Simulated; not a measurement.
# Structure of VP₃O₉

VP₃O₉ in the monoclinic space group Cc, a = 13.215 Å, b = 6.464 Å, c = 9.478 Å and β = 126.7°. This is the relaxed structure, by PBEsol.

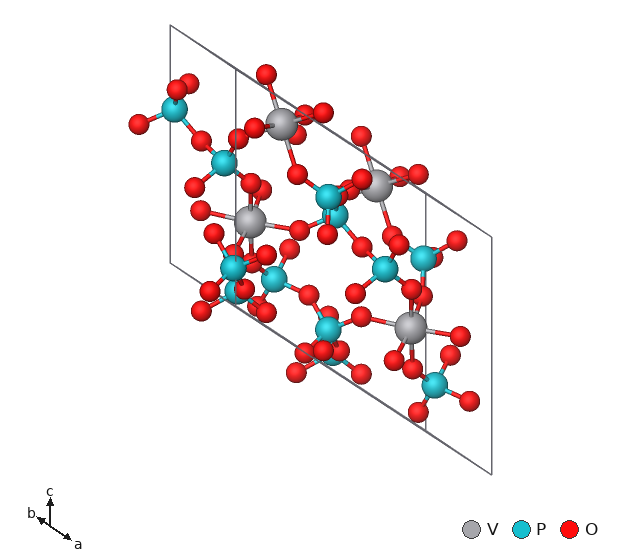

Thin lines mark the conventional cell. Atoms beyond the cell are drawn where they complete the neighbours of those inside.

**How many O atoms surround each V, and how are they arranged?** Six O, at the corners of an octahedron, 1.96–2.01 Å away.

**By how many O atoms is P surrounded, and in which shape?** Four O, at the corners of a distorted tetrahedron, 1.50–1.60 Å away.

The structure is taken as given: this run doesn't tell whether it is the form that the compound takes at room conditions.

Run time: 25 min on 4 threads of Intel Xeon Platinum 8375C at 2.90GHz (Ice Lake), shared host (cell relaxation, PBEsol, spin-polarised, VP3O9, 26 atoms, k-mesh 7×7×5, cutoff 420 eV).
